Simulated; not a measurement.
# The crystal structure of HfSO

HfSO, cubic, space group P2₁3 (No. 198), with a = 5.681 Å. The picture shows the structure after relaxing cell and atoms with r²SCAN.

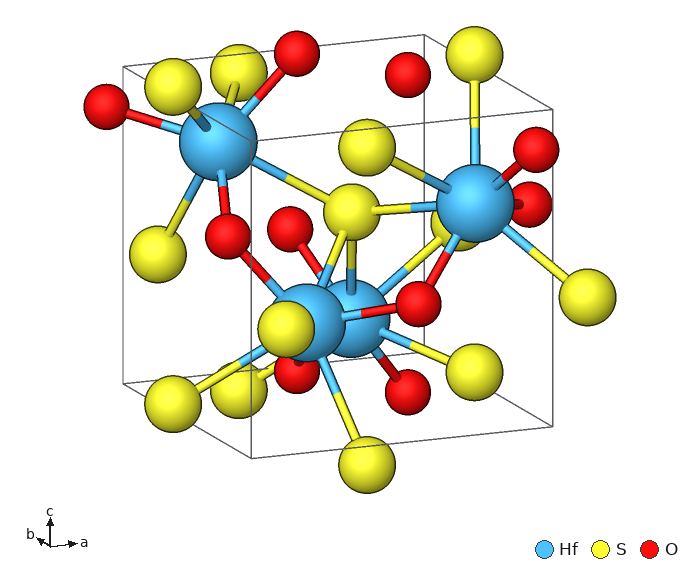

The frame is the conventional cell. Atoms beyond the cell are drawn where they complete the neighbours of those inside.

Around each Hf lie four S and three O, three at 2.08 Å and four at 2.57–2.71 Å. Each S is bound to four Hf. Each O is bound to three Hf. The bonds link all atoms into one three-dimensional net.

The conventional cell holds 4 formula units in 183.4 Å³, which makes a density of 8.21 g/cm³. The structure is taken as given: this run doesn't tell whether it is the form that the compound takes at room conditions.

The run (cell relaxation, r2SCAN, HfSO, 12 atoms, k-mesh 5×5×5, cutoff 500 eV) took 52 s on 4 threads of Arm Neoverse V1, shared host.
